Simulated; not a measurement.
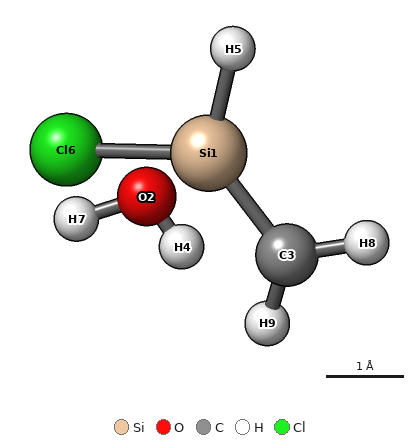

*The starting structure (ball-and-stick view, seen at a tilt; atoms are numbered from 1 in the order of the input).*

# Run report: CH5ClOSi, geometry relaxation (part 1 of 2)

The run: geometry relaxation of CH5ClOSi. Method and program: RKS PBE0-D4/def2-TZVP.

The geometry is a transition state displaced along its imaginary mode. The reaction was set up to form O2–H4 and to break Si1–O2 and C3–H4 (atoms counted from 1 in the order of the input); sticks are drawn by distance alone. Figures and captions count atoms from 1; the log counts them from 0 in places.

### Output
```
Functional definition: PBE0
  name "PBE0"
  cite "Adamo & Barone, J. Chem. Phys. 110, 6158 (1999) doi:10.1063/1.478522"
  cite "Perdew, Burke & Ernzerhof, Phys. Rev. Lett. 77, 3865 (1996) doi:10.1103/PhysRevLett.77.3865"
  parent pbe
  parameter a = 0.25
  parameter kappa = 0.804
  parameter beta = 0.06672455060314922
  exchange = (1 - a)*pbe_x(kappa = kappa, mu = beta*pi^2/3) + a*exact_x
  correlation = pbe_c(beta = beta)
1087 factors; their error is unknown
mean field evaluation 1: about -23544.2100 eV, gradient 7.5e1 eV
mean field evaluation 2: about -23524.6522 eV, gradient 1.0e2 eV
mean field evaluation 4: about -23555.4245 eV, gradient 8.3e0 eV
mean field evaluation 8: about -23555.6241 eV, gradient 3.7e-1 eV
mean field evaluation 16: about -23555.6243 eV, gradient 2.1e-5 eV
mean field -23555.62427540 eV, -865.6532255453 hartree, gradient 2.1e-5 eV, S^2 0.000000; 0 other end points of the search recorded, 0 dependent functions left out
the calculation of the forces begins
reference -23555.62430426 eV, -865.6532266059 hartree; 25, 25 occupied and 141, 141 virtual orbitals, 1087 factors
relax step   1: F+E_penalty+E_count = -23555.79362607 eV  Δ(F+E_penalty+E_count) = +0.000e0 eV  max|allowed force component| = 1.431e1 eV/Å  Δτ_max = 0.0000 Å  (28 SCF iters, accepted)
these checks for a lower state are left out or cut short: starts, cluster_reference, orbital_swaps, neighbouring_geometries, increment
1087 factors; their error is unknown
mean field -23556.80681101 eV, -865.6966829273 hartree, gradient 2.0e-5 eV, S^2 0.000000; 0 other end points of the search recorded, 0 dependent functions left out
the calculation of the forces begins
reference -23556.80684038 eV, -865.6966840068 hartree; 25, 25 occupied and 141, 141 virtual orbitals, 1087 factors
relax step   2: F+E_penalty+E_count = -23556.97490299 eV  Δ(F+E_penalty+E_count) = -1.181e0 eV  max|allowed force component| = 6.450e-1 eV/Å  Δτ_max = 0.1948 Å  (36 SCF iters, accepted)
these checks for a lower state are left out or cut short: starts, cluster_reference, orbital_swaps, neighbouring_geometries, increment
1087 factors; their error is unknown
mean field evaluation 32: about -23556.8153 eV, gradient 1.5e-5 eV
mean field -23556.81526558 eV, -865.6969936271 hartree, gradient 1.5e-5 eV, S^2 0.000000; 0 other end points of the search recorded, 0 dependent functions left out
the calculation of the forces begins
reference -23556.81529513 eV, -865.6969947133 hartree; 25, 25 occupied and 141, 141 virtual orbitals, 1087 factors
relax step   3: F+E_penalty+E_count = -23556.98347110 eV  Δ(F+E_penalty+E_count) = -8.568e-3 eV  max|allowed force component| = 3.650e-1 eV/Å  Δτ_max = 0.1488 Å  (32 SCF iters, accepted)
these checks for a lower state are left out or cut short: starts, cluster_reference, orbital_swaps, neighbouring_geometries, increment
1087 factors; their error is unknown
mean field -23556.82912651 eV, -865.6975030071 hartree, gradient 2.4e-5 eV, S^2 0.000000; 0 other end points of the search recorded, 0 dependent functions left out
the calculation of the forces begins
reference -23556.82915595 eV, -865.6975040887 hartree; 25, 25 occupied and 141, 141 virtual orbitals, 1087 factors
relax step   4: F+E_penalty+E_count = -23556.99719459 eV  Δ(F+E_penalty+E_count) = -1.372e-2 eV  max|allowed force component| = 1.865e-1 eV/Å  Δτ_max = 0.0908 Å  (30 SCF iters, accepted)
these checks for a lower state are left out or cut short: starts, cluster_reference, orbital_swaps, neighbouring_geometries, increment
1087 factors; their error is unknown
mean field -23556.83085283 eV, -865.6975664481 hartree, gradient 2.0e-5 eV, S^2 0.000000; 0 other end points of the search recorded, 0 dependent functions left out
the calculation of the forces begins
reference -23556.83088225 eV, -865.6975675292 hartree; 25, 25 occupied and 141, 141 virtual orbitals, 1087 factors
relax step   5: F+E_penalty+E_count = -23556.99883278 eV  Δ(F+E_penalty+E_count) = -1.638e-3 eV  max|allowed force component| = 1.077e-1 eV/Å  Δτ_max = 0.0097 Å  (32 SCF iters, accepted)
these checks for a lower state are left out or cut short: starts, cluster_reference, orbital_swaps, neighbouring_geometries, increment
1087 factors; their error is unknown
mean field -23556.83230676 eV, -865.6976198792 hartree, gradient 2.0e-5 eV, S^2 0.000000; 0 other end points of the search recorded, 0 dependent functions left out
the calculation of the forces begins
reference -23556.83233622 eV, -865.6976209618 hartree; 25, 25 occupied and 141, 141 virtual orbitals, 1087 factors
relax step   6: F+E_penalty+E_count = -23556.99946935 eV  Δ(F+E_penalty+E_count) = -6.366e-4 eV  max|allowed force component| = 1.469e-1 eV/Å  Δτ_max = 0.0221 Å  (31 SCF iters, accepted)
these checks for a lower state are left out or cut short: starts, cluster_reference, orbital_swaps, neighbouring_geometries, increment
1087 factors; their error is unknown
mean field -23556.83355100 eV, -865.6976656039 hartree, gradient 2.0e-5 eV, S^2 0.000000; 0 other end points of the search recorded, 0 dependent functions left out
the calculation of the forces begins
reference -23556.83358045 eV, -865.6976666864 hartree; 25, 25 occupied and 141, 141 virtual orbitals, 1087 factors
relax step   7: F+E_penalty+E_count = -23557.00068255 eV  Δ(F+E_penalty+E_count) = -1.213e-3 eV  max|allowed force component| = 6.983e-2 eV/Å  Δτ_max = 0.0137 Å  (32 SCF iters, accepted)
these checks for a lower state are left out or cut short: starts, cluster_reference, orbital_swaps, neighbouring_geometries, increment
1087 factors; their error is unknown
mean field evaluation 64: about -23556.8340 eV, gradient 1.1e-4 eV
mean field -23556.83402017 eV, -865.6976828455 hartree, gradient 2.0e-5 eV, S^2 0.000000; 0 other end points of the search recorded, 0 dependent functions left out
the calculation of the forces begins
reference -23556.83404963 eV, -865.6976839283 hartree; 25, 25 occupied and 141, 141 virtual orbitals, 1087 factors
relax step   8: F+E_penalty+E_count = -23557.00095376 eV  Δ(F+E_penalty+E_count) = -2.712e-4 eV  max|allowed force component| = 2.520e-2 eV/Å  Δτ_max = 0.0062 Å  (32 SCF iters, accepted)
these checks for a lower state are left out or cut short: starts, cluster_reference, orbital_swaps, neighbouring_geometries, increment
1087 factors; their error is unknown
mean field -23556.83435315 eV, -865.6976950826 hartree, gradient 2.0e-5 eV, S^2 0.000000; 0 other end points of the search recorded, 0 dependent functions left out
the calculation of the forces begins
reference -23556.83438264 eV, -865.6976961661 hartree; 25, 25 occupied and 141, 141 virtual orbitals, 1087 factors
relax step   9: F+E_penalty+E_count = -23557.00106243 eV  Δ(F+E_penalty+E_count) = -1.087e-4 eV  max|allowed force component| = 1.020e-2 eV/Å  Δτ_max = 0.0047 Å  (32 SCF iters, accepted)
these checks for a lower state are left out or cut short: starts, cluster_reference, orbital_swaps, neighbouring_geometries, increment
1087 factors; their error is unknown
mean field -23556.83439966 eV, -865.6976967916 hartree, gradient 1.9e-5 eV, S^2 0.000000; 0 other end points of the search recorded, 0 dependent functions left out
the calculation of the forces begins
reference -23556.83442914 eV, -865.6976978749 hartree; 25, 25 occupied and 141, 141 virtual orbitals, 1087 factors
relax step  10: F+E_penalty+E_count = -23557.00107861 eV  Δ(F+E_penalty+E_count) = -1.618e-5 eV  max|allowed force component| = 8.394e-3 eV/Å  Δτ_max = 0.0051 Å  (33 SCF iters, accepted)
these checks for a lower state are left out or cut short: starts, cluster_reference, orbital_swaps, neighbouring_geometries, increment
1087 factors; their error is unknown
mean field -23556.83449713 eV, -865.6977003736 hartree, gradient 1.9e-5 eV, S^2 0.000000; 0 other end points of the search recorded, 0 dependent functions left out
the calculation of the forces begins
reference -23556.83452662 eV, -865.6977014573 hartree; 25, 25 occupied and 141, 141 virtual orbitals, 1087 factors
relax step  11: F+E_penalty+E_count = -23557.00109566 eV  Δ(F+E_penalty+E_count) = -1.704e-5 eV  max|allowed force component| = 2.323e-3 eV/Å  Δτ_max = 0.0044 Å  (33 SCF iters, accepted)
these checks for a lower state are left out or cut short: starts, cluster_reference, orbital_swaps, neighbouring_geometries, increment
1087 factors; their error is unknown
mean field -23556.83452158 eV, -865.6977012722 hartree, gradient 1.9e-5 eV, S^2 0.000000; 0 other end points of the search recorded, 0 dependent functions left out
the calculation of the forces begins
reference -23556.83455107 eV, -865.6977023558 hartree; 25, 25 occupied and 141, 141 virtual orbitals, 1087 factors
relax step  12: F+E_penalty+E_count = -23557.00109988 eV  Δ(F+E_penalty+E_count) = -4.229e-6 eV  max|allowed force component| = 1.572e-3 eV/Å  Δτ_max = 0.0019 Å  (33 SCF iters, accepted)
1087 factors; their error is unknown
mean field evaluation 96: about -23556.7643 eV, gradient 3.3e-1 eV
```

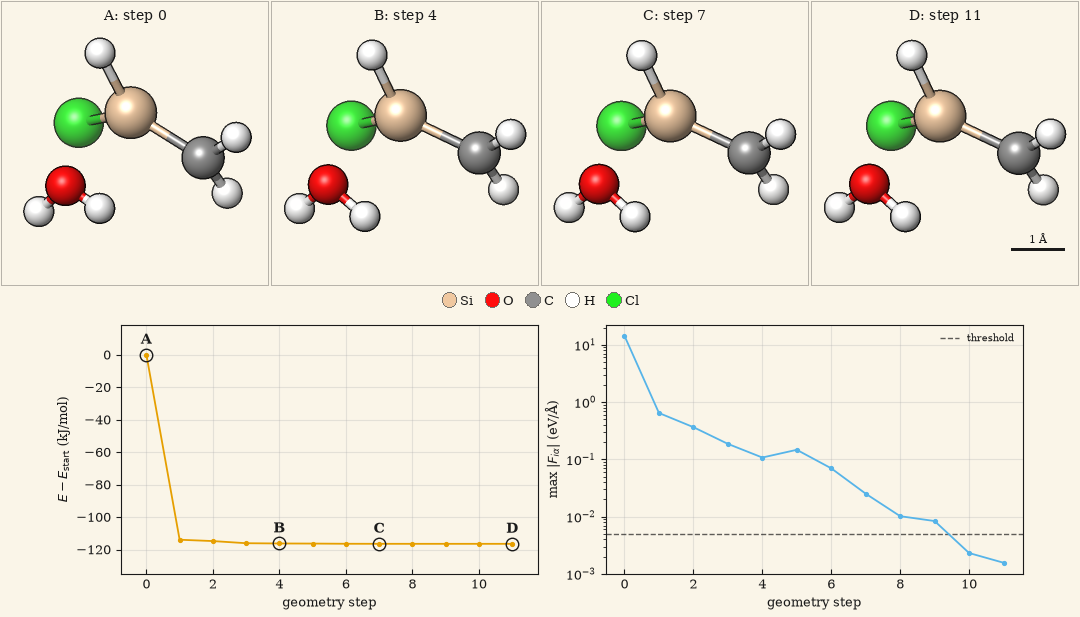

*Frames of the relaxation (ball-and-stick view, seen at a tilt) above the curves, on which the letters mark them (the first geometry is step 0 here and step 1 in the log).*

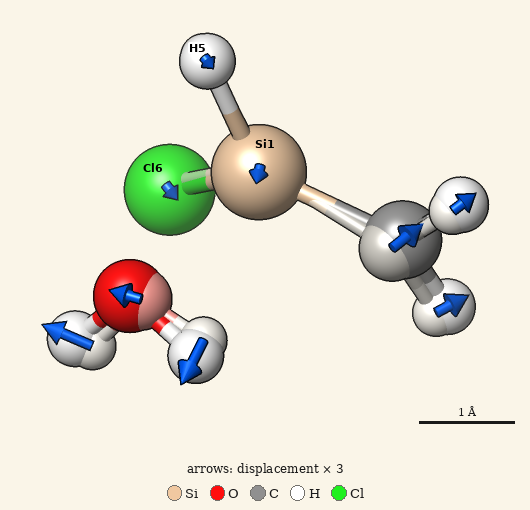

*Start (faint) and end (solid) with the displacements as blue arrows, magnified 3 times (ball-and-stick view, seen at a tilt). The two geometries are laid on each other by the best rigid fit.*

The energy falls by 116.5 kJ/mol in 11 geometry steps. Largest force component: 14 eV/Å at the start, 0.0016 eV/Å at the end. The largest moves after the best rigid fit, 0.20 Å, are those of H4 and H7. Largest moves by element: H 0.20 Å, C 0.15 Å, O 0.13 Å, Cl 0.08 Å, Si 0.08 Å. Among the contacts that change: O2–H4 0.801 → 0.974 Å, Si1–C3 1.685 → 1.701 Å, Si1–Cl6 2.080 → 2.066 Å, C3–H8 1.072 → 1.084 Å. Among the angles that change: C3–Si1–H5 127.7° → 125.0°, C3–Si1–Cl6 123.6° → 121.6°. (Atoms are counted from 1 in the order of the input.)

```
mean field -23556.83452158 eV, -865.6977012722 hartree, gradient 1.9e-5 eV, S^2 0.000000; 1 other end points of the search recorded, 0 dependent functions left out
the calculation of the forces begins
reference -23556.83455107 eV, -865.6977023558 hartree; 25, 25 occupied and 141, 141 virtual orbitals, 1087 factors
Total energy: -23557.00112937 eV, -865.7038239955 hartree
Atom 0 at    -0.211500     0.572568     0.456953 Å, force    -0.000820    -0.000190     0.001279 eV/Å
Atom 1 at     1.452478    -0.667546     0.302923 Å, force     0.000759    -0.000603    -0.000985 eV/Å
Atom 2 at    -0.998670     0.392102    -1.039548 Å, force    -0.000752    -0.000492     0.000425 eV/Å
Atom 3 at     1.212054    -0.980569    -0.587608 Å, force    -0.000108     0.000751     0.001572 eV/Å
Atom 4 at     0.602293     1.737175     0.847636 Å, force    -0.000826    -0.001138    -0.001344 eV/Å
Atom 5 at    -0.861801    -0.419604     2.148341 Å, force     0.000973     0.001100    -0.001108 eV/Å
Atom 6 at     1.428663    -1.424859     0.903781 Å, force    -0.000451     0.000006    -0.000315 eV/Å
Atom 7 at    -0.860595     1.143345    -1.809307 Å, force     0.000433    -0.000103     0.001434 eV/Å
Atom 8 at    -1.763023    -0.352612    -1.223271 Å, force     0.000791     0.000669    -0.000959 eV/Å
Dipole moment:     0.562658    -0.443423     0.050440 e Å
```

The PBE0-D4/def2-TZVP run behind this (9 atoms in its input) took 30 s of wall time on 4 threads of Arm Neoverse V2. Command: `dft run in.yaml --threads 4 --pin off --events-out ev --progress --plain --max-ram 9574MiB`. The host was shared, so the time is rough. The program was a development build.
